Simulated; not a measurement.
# PN (triplet): one geometry, many settings

Aim: run PN (triplet) at one geometry under a spread of methods and options, and see what each costs and gives.

The runs use an electronic-structure code, Gaussian basis; the settings change from run to run.

12 further runs of the same task are left out: 3 that didn't finish, 9 set aside as unsound or not needed. Runs told in other sessions of the task aren't counted.

### Step 1. The system

The geometry is a PBE0/def2-TZVP stationary point (not a proven minimum) of the parent state, kept for this charge and spin.

2 atoms, charge 0, spin multiplicity 3.

Atoms are counted from 1 here; the program's logs count them from 0.

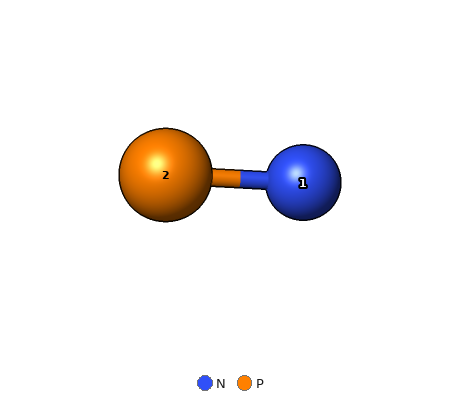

The structure; nitrogen blue, phosphorus orange; atoms are numbered from 1 in the order of the file.

### Step 2. MP2 on UHF/cc-pVDZ

in.yaml reads:

```yaml
crystal:
  periodic: [false, false, false]
  atoms:
    - {symbol: N, position_ang: [0.000000, 0.000000, 0.000000]}
    - {symbol: P, position_ang: [0.000000, 0.000000, 1.479400]}
basis:
  gaussian: {orbitals: cc-pVDZ}
magnetization: {spin_polarized: true, initial_magnetization: 2}
correlation: {method: mp2, electrons: outside_noble_gas}
```

The run is started by

```sh
dft run in.yaml --threads 1 --pin off --events-out ev --progress --plain --max-ram 2393MiB
```

The log of the run:

```text
Functional definition: HF
  name "HF"
  cite "Fock, Z. Phys. 61, 126 (1930) doi:10.1007/BF01340294"
  parent pbe
  exchange = exact_x
  correlation = 0
330 factors; integrals over basis functions are off by at most 8.9e-4 eV
mean field evaluation 1: about -10746.8962 eV, gradient 1.7e1 eV
mean field evaluation 2: about -10746.9020 eV, gradient 1.7e1 eV
mean field evaluation 4: about -10748.8620 eV, gradient 2.8e0 eV
mean field evaluation 8: about -10749.2346 eV, gradient 5.7e-1 eV
mean field evaluation 16: about -10749.3035 eV, gradient 9.6e-1 eV
mean field evaluation 32: about -10749.9151 eV, gradient 3.3e-4 eV
mean field evaluation 64: about -10749.3688 eV, gradient 5.4e0 eV
mean field evaluation 96: about -10749.6785 eV, gradient 2.7e0 eV
mean field evaluation 128: about -10749.9151 eV, gradient 2.6e-6 eV
mean field -10749.91505926 eV, -395.0520918738 hartree, gradient 2.6e-6 eV, S^2 2.170156; 14 other end points of the search recorded, 0 dependent functions left out
6 core orbitals not correlated: weight in the atoms' cores, before any rotation towards them, 1.000 or more for the frozen orbitals, at most 0.000 for the correlated occupied ones
reference -10749.91505926 eV, -395.0520918738 hartree; 6, 4 occupied and 20, 22 virtual orbitals, 330 factors
second order -5.32814563 eV of doubles, -0.00000000 eV of singles
Total energy: -10755.24320489 eV, -395.2478976141 hartree
```

It took 0.69 s on 1 thread of Arm Neoverse V1, shared host.

From the report: ⟨S²⟩ of the determinant 2.170 (pure triplet: 2.00).

### Step 3. MP2 on UHF/cc-pVDZ

in.yaml: that of step 2 with these lines changed.

```diff
@@ -9 +9,2 @@
 correlation: {method: mp2, electrons: outside_noble_gas}
+scf: {lower_state_search: light}
```

Same command.

The log of the run, shortened:

```text
Functional definition: HF
  name "HF"
  cite "Fock, Z. Phys. 61, 126 (1930) doi:10.1007/BF01340294"
  parent pbe
[...]
330 factors; integrals over basis functions are off by at most 8.9e-4 eV
[...]
mean field -10749.91505926 eV, -395.0520918738 hartree, gradient 2.6e-6 eV, S^2 2.170156; 14 other end points of the search recorded, 0 dependent functions left out
6 core orbitals not correlated: weight in the atoms' cores, before any rotation towards them, 1.000 or more for the frozen orbitals, at most 0.000 for the correlated occupied ones
reference -10749.91505926 eV, -395.0520918738 hartree; 6, 4 occupied and 20, 22 virtual orbitals, 330 factors
second order -5.32814563 eV of doubles, -0.00000000 eV of singles
Total energy: -10755.24320489 eV, -395.2478976141 hartree
```

It took 0.69 s on 1 thread of Arm Neoverse V1, shared host.

From the report: ⟨S²⟩ of the determinant 2.170 (pure triplet: 2.00).

### Step 4. CASCI(2,5)/cc-pVDZ

in.yaml reads:

```yaml
crystal:
  periodic: [false, false, false]
  atoms:
    - {symbol: N, position_ang: [0.000000, 0.000000, 0.000000]}
    - {symbol: P, position_ang: [0.000000, 0.000000, 1.479400]}
basis:
  gaussian: {orbitals: cc-pVDZ}
magnetization: {spin_polarized: false, initial_magnetization: 2}
correlation: {active_space: {window: {electrons: 2, orbitals: 5}, fixed_orbitals: true, states: [{multiplicity: 3, weights: [1, 1, 1, 1]}], root: 2}}
accuracy: high
```

Same command.

The log of the run, shortened:

```text
Functional definition: HF
  name "HF"
  cite "Fock, Z. Phys. 61, 126 (1930) doi:10.1007/BF01340294"
  parent pbe
[...]
616 factors; integrals over basis functions are off by at most 3.3e-9 eV
[...]
mean field -10749.63850110 eV, -395.0419285489 hartree, gradient 1.1e-8 eV, S^2 2.000000; 11 other end points of the search recorded, 0 dependent functions left out
reference -10749.63850110 eV, -395.0419285489 hartree; 12, 10 occupied and 20, 22 virtual orbitals, 616 factors
state -10749.63851097 eV, -395.0419289116 hartree
state -10748.41468681 eV, -394.9969542030 hartree
state -10743.47732758 eV, -394.8155095981 hartree
state -10741.17374866 eV, -394.7308546341 hartree
Total energy: -10743.47732758 eV, -394.8155095981 hartree
```

Run time: 0.87 s. Hardware: 1 thread of Arm Neoverse V1, shared host.

From the report: 9 determinants; active occupations (of the averaged states) 0.75, 0.50, 0.50, 0.25, 0.00.

### Step 5. CASCI(6,5)/cc-pVDZ

in.yaml reads:

```yaml
crystal:
  periodic: [false, false, false]
  atoms:
    - {symbol: N, position_ang: [0.000000, 0.000000, 0.000000]}
    - {symbol: P, position_ang: [0.000000, 0.000000, 1.479400]}
basis:
  gaussian: {orbitals: cc-pVDZ}
magnetization: {spin_polarized: false, initial_magnetization: 2}
correlation: {active_space: {window: {electrons: 6, orbitals: 5}, fixed_orbitals: true}}
scf: {lower_state_search: off}
```

Same command.

The log of the run:

```text
Functional definition: HF
  name "HF"
  cite "Fock, Z. Phys. 61, 126 (1930) doi:10.1007/BF01340294"
  parent pbe
  exchange = exact_x
  correlation = 0
these checks for a lower state are left out or cut short: stability, starts, cluster_reference, orbital_swaps, neighbouring_geometries, increment
330 factors; integrals over basis functions are off by at most 8.9e-4 eV
mean field evaluation 1: about -10746.4113 eV, gradient 2.2e1 eV
mean field evaluation 2: about -10746.4170 eV, gradient 2.2e1 eV
mean field evaluation 4: about -10748.5008 eV, gradient 2.7e0 eV
mean field evaluation 8: about -10748.7830 eV, gradient 2.7e-1 eV
mean field -10748.78429098 eV, -395.0105369060 hartree, gradient 5.1e-6 eV, S^2 2.000000; 0 other end points of the search recorded, 0 dependent functions left out
reference -10748.78429098 eV, -395.0105369060 hartree; 12, 10 occupied and 20, 22 virtual orbitals, 330 factors
state -10750.22698671 eV, -395.0635549959 hartree
Total energy: -10750.22698671 eV, -395.0635549959 hartree
Checks for a lower state left out: stability, starts, cluster_reference, orbital_swaps, neighbouring_geometries, increment
```

It took 0.15 s on 1 thread of Arm Neoverse V1, shared host.

From the report: 28 determinants; active occupations 2.00, 1.56, 1.34, 0.66, 0.44.

### Step 6. CASSCF(10,6)/cc-pVDZ

in.yaml: that of step 5 with these lines changed.

```diff
@@ -8,3 +8,2 @@
 magnetization: {spin_polarized: false, initial_magnetization: 2}
-correlation: {active_space: {window: {electrons: 6, orbitals: 5}, fixed_orbitals: true}}
-scf: {lower_state_search: off}
+correlation: {active_space: {window: {electrons: 10, orbitals: 6}}}
```

Launched as before.

The log of the run:

```text
Functional definition: HF
  name "HF"
  cite "Fock, Z. Phys. 61, 126 (1930) doi:10.1007/BF01340294"
  parent pbe
  exchange = exact_x
  correlation = 0
330 factors; integrals over basis functions are off by at most 8.9e-4 eV
mean field evaluation 1: about -10746.4113 eV, gradient 2.2e1 eV
mean field evaluation 2: about -10746.4170 eV, gradient 2.2e1 eV
mean field evaluation 4: about -10748.5008 eV, gradient 2.7e0 eV
mean field evaluation 8: about -10748.7830 eV, gradient 2.7e-1 eV
mean field evaluation 16: about -10749.5644 eV, gradient 3.1e0 eV
mean field evaluation 32: about -10748.2471 eV, gradient 8.2e0 eV
mean field evaluation 64: about -10749.3047 eV, gradient 3.9e0 eV
mean field evaluation 96: about -10748.7830 eV, gradient 2.9e-1 eV
mean field -10749.63843584 eV, -395.0419261504 hartree, gradient 3.9e-6 eV, S^2 2.000000; 11 other end points of the search recorded, 0 dependent functions left out
reference -10749.63843584 eV, -395.0419261504 hartree; 12, 10 occupied and 20, 22 virtual orbitals, 330 factors
state -10749.65214455 eV, -395.0424299362 hartree
Total energy: -10749.65214455 eV, -395.0424299362 hartree
```

Run time: 1.4 s. Hardware: 1 thread of Arm Neoverse V1, shared host.

From the report: 36 determinants; active occupations 2.00, 2.00, 2.00, 2.00, 1.00, 1.00.

### Step 7. MRCISD+Q(relaxed)(2,5)/cc-pVDZ

in.yaml: that of step 6 with these lines changed.

```diff
@@ -8,2 +8,2 @@
 magnetization: {spin_polarized: false, initial_magnetization: 2}
-correlation: {active_space: {window: {electrons: 10, orbitals: 6}}}
+correlation: {method: fic_mrcisd_q_relaxed, electrons: valence, active_space: {window: {electrons: 2, orbitals: 5}}}
```

The command is unchanged.

The log of the run, shortened:

```text
Functional definition: HF
  name "HF"
  cite "Fock, Z. Phys. 61, 126 (1930) doi:10.1007/BF01340294"
  parent pbe
[...]
330 factors; integrals over basis functions are off by at most 8.9e-4 eV
[...]
mean field -10749.63843584 eV, -395.0419261504 hartree, gradient 1.4e-6 eV, S^2 2.000000; 11 other end points of the search recorded, 0 dependent functions left out
reference -10749.63843584 eV, -395.0419261504 hartree; 12, 10 occupied and 20, 22 virtual orbitals, 330 factors
state -10749.64831746 eV, -395.0422892933 hartree
contracted CI cycle   1: correlation 0.00000000 eV, 0.0000000000 hartree, residual 2.15e1 eV
contracted CI cycle   2: correlation -5.84690950 eV, -0.2148699609 hartree, residual 3.77e0 eV
contracted CI cycle   3: correlation -6.09791542 eV, -0.2240942585 hartree, residual 1.19e0 eV
contracted CI cycle   4: correlation -6.12804550 eV, -0.2252015184 hartree, residual 4.90e-1 eV
contracted CI cycle   5: correlation -6.13348857 eV, -0.2254015477 hartree, residual 2.14e-1 eV
contracted CI cycle   6: correlation -6.13449943 eV, -0.2254386960 hartree, residual 9.80e-2 eV
contracted CI cycle   7: correlation -6.13470271 eV, -0.2254461665 hartree, residual 4.47e-2 eV
contracted CI cycle   8: correlation -6.13475211 eV, -0.2254479817 hartree, residual 1.89e-2 eV
contracted CI cycle   9: correlation -6.13475961 eV, -0.2254482573 hartree, residual 6.40e-3 eV
contracted CI cycle  10: correlation -6.13476035 eV, -0.2254482845 hartree, residual 1.90e-3 eV
contracted CI cycle  11: correlation -6.13476042 eV, -0.2254482873 hartree, residual 6.11e-4 eV
contracted CI cycle  12: correlation -6.13476043 eV, -0.2254482875 hartree, residual 1.79e-4 eV
state -10749.64831746 eV, -395.0422892933 hartree; corrected -10756.48325470 eV, -395.2934686039 hartree
WARN: 1 active orbitals are nearly empty or full. The corrections depend on them more than the energy does, and are more stable in an active space without them
Total energy: -10756.48325470 eV, -395.2934686039 hartree
```

Run time: 4.9 s. Hardware: 1 thread of Arm Neoverse V1, shared host.

From the report: 25 determinants; active occupations 1.00, 1.00, 0.00, 0.00, 0.00. The report marks this result as in doubt.

### Step 8. MRCISD+Q(2,6)/6-31G*

in.yaml reads:

```yaml
crystal:
  periodic: [false, false, false]
  atoms:
    - {symbol: N, position_ang: [0.000000, 0.000000, 0.000000]}
    - {symbol: P, position_ang: [0.000000, 0.000000, 1.479400]}
basis:
  gaussian: {orbitals: "6-31G*"}
magnetization: {spin_polarized: false, initial_magnetization: 2}
correlation: {method: fic_mrcisd_q, electrons: valence, active_space: {window: {electrons: 2, orbitals: 6}}}
```

Launched as before.

The log of the run, shortened:

```text
Functional definition: HF
  name "HF"
  cite "Fock, Z. Phys. 61, 126 (1930) doi:10.1007/BF01340294"
  parent pbe
[...]
302 factors; integrals over basis functions are off by at most 1.3e-3 eV
[...]
mean field -10749.15317061 eV, -395.0240929821 hartree, gradient 1.6e-6 eV, S^2 2.000000; 11 other end points of the search recorded, 0 dependent functions left out
reference -10749.15317061 eV, -395.0240929821 hartree; 12, 10 occupied and 22, 24 virtual orbitals, 302 factors
state -10749.17084645 eV, -395.0247425575 hartree
contracted CI cycle   1: correlation 0.00000000 eV, 0.0000000000 hartree, residual 2.19e1 eV
contracted CI cycle   2: correlation -5.75559202 eV, -0.2115141056 hartree, residual 4.26e0 eV
contracted CI cycle   3: correlation -6.04203933 eV, -0.2220408499 hartree, residual 1.19e0 eV
contracted CI cycle   4: correlation -6.06818496 eV, -0.2230016841 hartree, residual 4.06e-1 eV
contracted CI cycle   5: correlation -6.07190950 eV, -0.2231385586 hartree, residual 1.78e-1 eV
contracted CI cycle   6: correlation -6.07267896 eV, -0.2231668357 hartree, residual 8.52e-2 eV
contracted CI cycle   7: correlation -6.07283293 eV, -0.2231724939 hartree, residual 3.71e-2 eV
contracted CI cycle   8: correlation -6.07285752 eV, -0.2231733974 hartree, residual 1.29e-2 eV
contracted CI cycle   9: correlation -6.07286027 eV, -0.2231734985 hartree, residual 4.35e-3 eV
contracted CI cycle  10: correlation -6.07286059 eV, -0.2231735102 hartree, residual 1.51e-3 eV
contracted CI cycle  11: correlation -6.07286063 eV, -0.2231735116 hartree, residual 5.28e-4 eV
state -10749.17084645 eV, -395.0247425575 hartree; corrected -10755.91558590 eV, -395.2726071605 hartree
Total energy: -10755.91558590 eV, -395.2726071605 hartree
```

It took 4.1 s on 1 thread of Arm Neoverse V1, shared host.

From the report: 20 determinants; active occupations 1.00, 1.00, 0.00, 0.00, 0.00, 0.00.

### Step 9. MRCISD+Q(relaxed)(8,5)/STO-3G

in.yaml reads:

```yaml
crystal:
  periodic: [false, false, false]
  atoms:
    - {symbol: N, position_ang: [0.000000, 0.000000, 0.000000]}
    - {symbol: P, position_ang: [0.000000, 0.000000, 1.479400]}
basis:
  gaussian: {orbitals: STO-3G}
magnetization: {spin_polarized: false, initial_magnetization: 2}
correlation: {method: fic_mrcisd_q_relaxed, electrons: outside_noble_gas, active_space: {window: {electrons: 8, orbitals: 5}}}
```

Same command.

The log of the run, shortened:

```text
Functional definition: HF
  name "HF"
  cite "Fock, Z. Phys. 61, 126 (1930) doi:10.1007/BF01340294"
  parent pbe
[...]
160 factors; integrals over basis functions are off by at most 1.5e-5 eV
[...]
mean field -10625.61423021 eV, -390.4841206603 hartree, gradient 4.1e-7 eV, S^2 2.000000; 6 other end points of the search recorded, 0 dependent functions left out
reference -10625.61423021 eV, -390.4841206603 hartree; 12, 10 occupied and 2, 4 virtual orbitals, 160 factors
state -10625.62763292 eV, -390.4846132008 hartree
contracted CI cycle   1: correlation -0.00000000 eV, -0.0000000000 hartree, residual 9.30e0 eV
contracted CI cycle   2: correlation -2.20697445 eV, -0.0811048151 hartree, residual 2.20e0 eV
contracted CI cycle   3: correlation -2.48465586 eV, -0.0913094188 hartree, residual 1.52e0 eV
contracted CI cycle   4: correlation -2.64797054 eV, -0.0973111224 hartree, residual 9.98e-1 eV
[...]
contracted CI cycle   8: correlation -2.73191153 eV, -0.1003958971 hartree, residual 1.52e-2 eV
contracted CI cycle   9: correlation -2.73191783 eV, -0.1003961284 hartree, residual 5.40e-3 eV
contracted CI cycle  10: correlation -2.73191872 eV, -0.1003961612 hartree, residual 1.60e-3 eV
contracted CI cycle  11: correlation -2.73191882 eV, -0.1003961648 hartree, residual 6.08e-4 eV
contracted CI cycle  12: correlation -2.73191884 eV, -0.1003961654 hartree, residual 3.32e-4 eV
contracted CI cycle  13: correlation -2.73191884 eV, -0.1003961656 hartree, residual 1.59e-4 eV
contracted CI cycle  14: correlation -2.73191884 eV, -0.1003961656 hartree, residual 7.30e-5 eV
contracted CI cycle  15: correlation -2.73191884 eV, -0.1003961657 hartree, residual 2.40e-5 eV
contracted CI cycle  16: correlation -2.73191884 eV, -0.1003961657 hartree, residual 7.64e-6 eV
state -10625.62763292 eV, -390.4846132008 hartree; corrected -10629.60186617 eV, -390.6306635788 hartree
WARN: 1 active orbitals are nearly empty or full. The corrections depend on them more than the energy does, and are more stable in an active space without them
Total energy: -10629.60186617 eV, -390.6306635788 hartree
```

Run time: 0.75 s. Hardware: 1 thread of Arm Neoverse V1, shared host.

From the report: 9 determinants; active occupations 2.00, 2.00, 2.00, 1.00, 1.00. The report marks this result as in doubt.

### Step 10. CCSD(T) on UHF/cc-pVTZ

in.yaml reads:

```yaml
crystal:
  periodic: [false, false, false]
  atoms:
    - {symbol: N, position_ang: [0.000000, 0.000000, 0.000000]}
    - {symbol: P, position_ang: [0.000000, 0.000000, 1.479400]}
basis:
  gaussian: {orbitals: cc-pVTZ}
magnetization: {spin_polarized: true, initial_magnetization: 2}
correlation: {method: ccsd_t, electrons: valence}
```

Same command.

The log of the run, shortened:

```text
Functional definition: HF
  name "HF"
  cite "Fock, Z. Phys. 61, 126 (1930) doi:10.1007/BF01340294"
  parent pbe
[...]
380 factors; integrals over basis functions are off by at most 1.1e-3 eV
[...]
mean field -10750.97272501 eV, -395.0909603730 hartree, gradient 2.5e-6 eV, S^2 2.171130; 14 other end points of the search recorded, 0 dependent functions left out
determinant -10750.97272501 eV, -395.0909603730 hartree, with singles and doubles -10758.83961530 eV, -395.3800632589 hartree
determinant -10750.33318598 eV, -395.0674577473 hartree, with singles and doubles -10758.59731944 eV, -395.3711590502 hartree
determinant -10750.11508738 eV, -395.0594427716 hartree, with singles and doubles -10758.15854096 eV, -395.3550342385 hartree
determinant -10750.97272501 eV, -395.0909603730 hartree, with singles and doubles -10758.80823275 eV, -395.3789099715 hartree
determinant -10750.33318598 eV, -395.0674577473 hartree, with singles and doubles -10758.59715231 eV, -395.3711529083 hartree
6 core orbitals not correlated: weight in the atoms' cores, before any rotation towards them, 1.000 or more for the frozen orbitals, at most 0.000 for the correlated occupied ones
reference -10750.97272501 eV, -395.0909603730 hartree; 6, 4 occupied and 52, 54 virtual orbitals, 380 factors
second order -6.86366844 eV of doubles, -0.00000000 eV of singles
cycle   1  -7.83550686 eV  change    8.8e-7 eV  update   2.8e-6
perturbative correction -0.40099021 eV, -0.0147361185 hartree
Total energy: -10759.20922208 eV, -395.3936460575 hartree
```

It took 10 s on 1 thread of Arm Neoverse V1, shared host.

From the report: ⟨S²⟩ of the determinant 2.171 (pure triplet: 2.00); correlation -8.2365 eV; T1 0.045; largest double amplitude 0.12.

### Step 11. All runs side by side

 † marks a result that the program doubts.

| level | correlated | functions | energy (eV) | time |
| --- | --- | --- | --- | --- |
| MP2 on UHF/cc-pVDZ | outside noble gas | 32 | -10755.2432 | 0.69 s |
| MP2 on UHF/cc-pVDZ | outside noble gas | 32 | -10755.2432 | 0.69 s |
| CASCI(2,5)/cc-pVDZ (excited root 2 of an average) |  | 32 | -10743.4773 | 0.87 s |
| CASCI(6,5)/cc-pVDZ |  | 32 | -10750.2270 | 0.15 s |
| CASSCF(10,6)/cc-pVDZ |  | 32 | -10749.6521 | 1.4 s |
| MRCISD+Q(relaxed)(2,5)/cc-pVDZ † | valence | 32 | -10756.4833 | 4.9 s |
| MRCISD+Q(2,6)/6-31G* | valence | 34 | -10755.9156 | 4.1 s |
| MRCISD+Q(relaxed)(8,5)/STO-3G † | outside noble gas | 14 | -10629.6019 | 0.75 s |
| CCSD(T) on UHF/cc-pVTZ | valence | 64 | -10759.2092 | 10 s |

### Step 12. What came out

| quantity | value |
| --- | --- |
| runs | 9 |
| quickest | CASCI(6,5)/cc-pVDZ, 0.15 s |
| slowest | CCSD(T) on UHF/cc-pVTZ, 10 s |

Total energies in different bases, with other cores or another treatment of relativity can't be set against each other. CCSD(T) on UHF/cc-pVTZ took 67 times as long as CASCI(6,5)/cc-pVDZ; the jobs differ in more than the method.

Huber and Herzberg's tables give the ground state of this molecule as 1Σ+; the runs here treat another spin state.
